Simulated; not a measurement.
# ³¹P MAS spectrum of paramagnetic Fe₂P₂O₇ at two spinning rates

Fe₂P₂O₇, triclinic, space group P1̄ (No. 2). Its Fe ions each carry a spin of 2, and some of their spin density reaches the other nuclei. That density was computed with r²SCAN, relaxed atoms and all moments parallel, and scaled down to the polarisation that a field gives above the ordering temperature, as S(S + 1)/(T − θ), with θ set to zero, which leaves the size of the shifts rough. The spread of the sidebands comes from the dipole fields of the ions. The spectra are drawn for 4.7 T (81.1 MHz) and 340 K, with lines of a set width; real ones are often much broader and then run together.

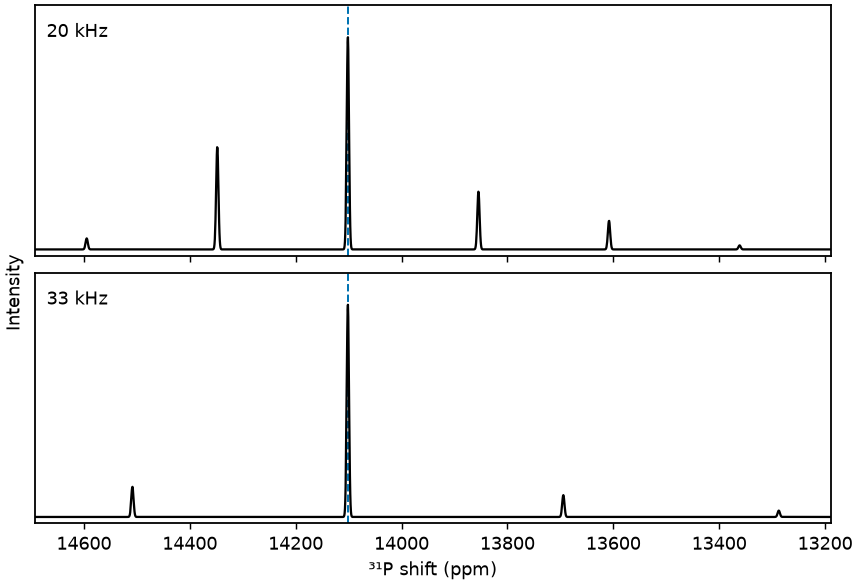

The isotropic line stands at 14101 ppm (dashed) in both spectra. All others are sidebands, 247 ppm apart at 20 kHz and 407 ppm at 33 kHz, so they move when the rate changes and give themselves away. Faster spinning also leaves fewer of them. Orbital shifts and those from an anisotropic g aren't included. The moment is taken as spin alone, though Fe in this state can carry an orbital part.

Run time: 62 s on 4 threads of Arm Neoverse V1, shared host (SCF and fields at the nuclei, r2SCAN, spin-polarised, Fe2P2O7, 11 atoms, k-mesh 5×4×4, cutoff 500 eV).
